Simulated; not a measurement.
Rb: single-point calculation

- system: Rb (Cmcm, 2 atoms in the cell)
- method: DFT r2SCAN, scalar-relativistic, plane waves, PAW, no spin polarisation

The structure derives from a Materials Project entry. Figures and captions count atoms from 1; the log counts them from 0 in places.

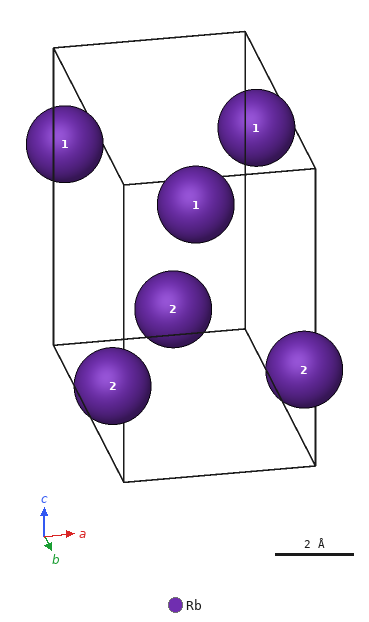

*The structure as given in the input (spheres-only view of the cell 2 times as large as that of the calculation, set on its symmetry axes, seen at an oblique angle; atoms are numbered from 1 in the order of the input).*

## Input file
```yaml
crystal:
  lattice:
    - [2.53817626, -4.44471898, 0.0]
    - [2.53817626, 4.44471898, 0.0]
    - [0.0, 0.0, 8.4480028]
  atoms:
    - { symbol: Rb, position: [0.83971126, 0.16028874, 0.75] }
    - { symbol: Rb, position: [0.16028874, 0.83971126, 0.25] }
basis:
  ecutwfc: 500
  fft_grid_basis: typed
kpoints:
  mp_grid: { grid: [8, 8, 4] }
hamiltonian:
  xc: r2scan
  pseudopotentials: { kind: paw }
scf:
  occupations: { method: gaussian, width: 0.05 }
output:
  forces: true
  stress: true
  eigenvalues: true
  bader: true
  write_density: true
  volumetric_format: npy
```

Run as:
```bash
dft run input.yaml --threads 1 --pin off --max-ram 2560MiB --backend cpu --events-out ev --progress --plain --runs-dir out
```

## Log
```
Engine: dft, aarch64-unknown-linux-gnu
Pseudopotentials: kind: paw
Pseudopotential: Rb, paw, valence charge 9, recommended cutoff 500 eV (meta_gga), Rb.paw
Functional definition: r2SCAN
  parameter k0 = 0.174
  parameter k1 = 0.065
  parameter a1 = 4.9479
  exchange = r2scan_x(k0 = k0, k1 = k1, a1 = a1)
  correlation = r2scan_c
Crystal: 2 atoms, lattice volume = 190.612 Å³
Basis set: ecut = 500 eV, 4835 PW (Γ), exchange–correlation on 160×160×256 points (64 copies of the dense FFT grid, shifted against one another)
Bands: 13, of which v1, the nominal top of the filled ones, is band 9 counted from 1 (8 counted from 0)
Symmetry: 8 space group operations
Space group: Cmcm (ITA 63), of the structure as read, at distance tolerance 5.8e-5 Å
k-points: 63 of 256
Non-local potential: Rb, projectors of the file, l = 0: 3, l = 1: 2, l = 2: 2
PAW form: soft (Blöchl's): semilocal exchange-correlation on the pseudo side does not see the compensation charge
PAW frozen core: Rb, regenerated for the run's functional (the file was generated under x = pbe(κ = 0.804, μ = 0.2195149727645171), c = pbe(β = 0.06672455060314922))
PAW one-centre angular grid: Rb, 302 points (default); XC on 160 Gauss nodes
Initial density: superposition of atomic densities (neutral atoms: chi_scale 0, normalization atom), corrected by the library's trained network
Initial wavefunctions: pseudopotential atomic-orbital guess
Functional: x = r2scan, c = r2scan; τ floored in thin density (d = 2e-4 eV/Å³)
SCF iter   1: F=—  HF=-6555.981760 eV  |F-HF|=—  |Δ(HF+E_count)|=         —  Δρ=2.25e-3  dr2=4.52e-3  dr2_τ=1.09e-3  ethr=1.77e-3  ⟨swp⟩=7.9  Hψ=5834  notcnv=0
preconditioner: auto → Kerker (q_TF=auto, 1.841 Å⁻¹)  [metal: Δε(μ)=0.006 eV  Ē_g=2.394 eV  σ=0.050 eV  W_gap=0.07  n_scr=22 (ndim 8)  ℏωp=3.8 eV  f_vac=0.000  D(μ)=2.96/eV (n_scr^D=22)]
SCF iter   2: F=—  HF=-6555.989010 eV  |F-HF|=—  |Δ(HF+E_count)|=   7.25e-3  Δρ=1.48e-3  dr2=2.28e-3  dr2_τ=1.47e-4  ethr=2.51e-5  ⟨swp⟩=2.5  Hψ=2133  notcnv=0  defer=15
SCF iter   3: F=—  HF=-6555.992376 eV  |F-HF|=—  |Δ(HF+E_count)|=   3.37e-3  Δρ=3.56e-4  dr2=2.73e-4  dr2_τ=5.29e-5  ethr=1.27e-5  ⟨swp⟩=2.0  Hψ=1482  notcnv=0  defer=15
SCF iter   4: F=—  HF=-6555.992447 eV  |F-HF|=—  |Δ(HF+E_count)|=   7.10e-5  Δρ=1.22e-4  dr2=9.86e-5  dr2_τ=1.20e-5  ethr=1.52e-6  ⟨swp⟩=2.9  Hψ=1343  notcnv=0  defer=15
SCF iter   5: F=—  HF=-6555.992529 eV  |F-HF|=—  |Δ(HF+E_count)|=   8.15e-5  Δρ=6.33e-5  dr2=5.26e-6  dr2_τ=2.12e-6  ethr=5.48e-7  ⟨swp⟩=2.0  Hψ=1213  notcnv=0  defer=15
SCF iter   6: F=—  HF=-6555.992533 eV  |F-HF|=—  |Δ(HF+E_count)|=   4.08e-6  Δρ=1.21e-5  dr2=4.48e-7  dr2_τ=2.66e-8  ethr=2.92e-8  ⟨swp⟩=2.0  Hψ=1242  notcnv=0  defer=15
SCF iter   7: F=—  HF=-6555.992533 eV  |F-HF|=—  |Δ(HF+E_count)|=   7.38e-8  Δρ=1.04e-5  dr2=1.02e-7  dr2_τ=5.69e-8  ethr=5.56e-10  ⟨swp⟩=8.5  Hψ=5175  notcnv=0
SCF iter   8: F=-6555.992533 eV  HF=-6555.992533 eV  |F-HF|=8.67e-9  |Δ(HF+E_count)|=   3.92e-8  Δρ=1.66e-6  dr2=1.35e-8  dr2_τ=7.04e-10  ethr=5.56e-10  ⟨swp⟩=5.5  Hψ=3972  notcnv=0
SCF 1 converged in 8 iterations: F = -6555.992533 eV  dr2 = 1.35e-8
  greatest PAW one-centre occupation: 0.975 electrons in one spin orbital (limit 2), on the Rb atom at site 1 (counted from 0), in its partial waves of l = 0
SCF converged after 8 iterations
Free energy (F): -6555.992533 eV
Harris-Foulkes:  -6555.992533 eV  (|F-HF|=8.67e-9)
Internal energy: -6555.988826 eV  (E = F + TS)
E sigma→0 (E₀):  -6555.990679 eV
Entropy (-TS):   -0.003707 eV (-1.853 meV/atom)
Fermi energy:    1.751072 eV
--- Per-component energies (eV) ---
  E_band       = -253.168306
  E_kinetic    = 382.511574
  E_local      = -1435.426855  (includes V_loc(G=0)·N_el)
  E_nonlocal   = 344.974903
  E_hartree    = 405.328252
  E_xc         = -245.988990
  E_vxc        = -297.441901  (∫ρ·V_xc dr)
  E_paw        = -5269.635308  (= ΣΔE_a)
  E_vpaw       = -75.032865  (= ΣTr[D̂ρ^β])
  E_aug_tail   = -0.000001  (compensation charges beyond the density's cutoff)
  E_vtau       = 16.591580  (kinetic-family band-sum trace: ∫τ·v_τ [+ j·A + Jᵃ·Aᵃ] dr)
  E_ewald      = -737.458545
  E_core_change = -0.293855  (= ΣΔE_core)
  E_smearing   = -0.003707  (= −TS)
  E_closure    = 0.000000  (closes the sum)
  Σ components = -6555.992533   (vs F -6555.992533, Δ=0.00e0)
--- Forces (eV/Å), atoms counted from 1 ---
  atom   1  Rb     0.00000000     0.00366779     0.00000000
  atom   2  Rb     0.00000000    -0.00366779     0.00000000
  max |Σ_I F_I| component: 0.00e0 eV/Å
--- Stress (GPa, compression-positive) ---
       -0.001293       0.000000       0.000000
        0.000000       0.033076       0.000000
        0.000000       0.000000      -0.018254
  P = ⅓ Tr σ = 0.0045 GPa (0.045 kbar)
--- Band table (eV; the first three rows and the last of 63) ---
  k-point 0: bands = ["-28.3196", "-28.3164", "-11.8789", "-11.8106", "-11.8075", "-11.7987", "-11.7987", "-11.7982", "-0.2306", "2.0350", "2.3162", "5.5870", "5.6465"]
  k-point 1: bands = ["-28.3191", "-28.3169", "-11.8673", "-11.8105", "-11.8086", "-11.8062", "-11.8004", "-11.8000", "-0.0565", "1.2130", "3.2177", "5.2027", "5.5846"]
  k-point 2: bands = ["-28.3180", "-28.3180", "-11.8390", "-11.8390", "-11.8046", "-11.8046", "-11.8031", "-11.8031", "0.4450", "0.4450", "4.2536", "4.2536", "5.6782"]
  k-point 62: bands = ["-28.3157", "-28.3157", "-11.8796", "-11.8796", "-11.8190", "-11.8190", "-11.8180", "-11.8180", "2.3019", "2.3019", "2.6513", "2.6513", "4.5476"]
--- Bader charges: 2 sites ---
  site symbol  charge [e]  shift [e] shared [e]
     0     Rb      0.0412     0.0000     0.0000
     1     Rb      0.0412     0.0000     0.0000
  maxima off the nuclei: 2, with 0.0823 electrons
  on the straight line to a nucleus their density falls by 8.3e-5 of itself; PAW files or a low cutoff
  can make one that falls by little (a run on other files and one at a higher cutoff tell): if they did, read the shared
  charge, to which what the maxima have on the atom's side is counted
  estimated error of the sums over rays = 1.3e-4 e
```

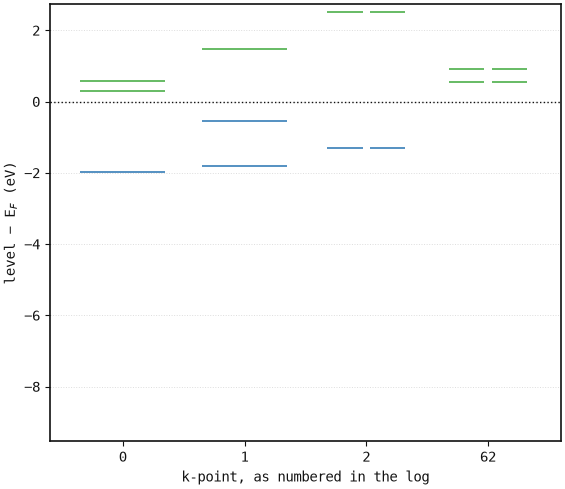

*Kohn–Sham levels near the Fermi level (dotted) at the few k-points that the log prints; levels within 0.02 eV of each other stand side by side.*

The system is metallic on the full mesh.

## Summary

- outcome: converged
- space group (tolerance 0.01 Å): Cmcm (63)
- electrons treated: 18
- free energy: −6555.9925 eV
- Fermi energy: 1.751 eV
- gap on the k-point mesh: none (metallic)
- pressure: 0.00 GPa
- largest force (length of the vector): 0.004 eV/Å
- hardware: 1 thread of Arm Neoverse V2, 112 GiB of memory available, shared host
- wall time: 37 s
- peak memory: 0.86 GiB
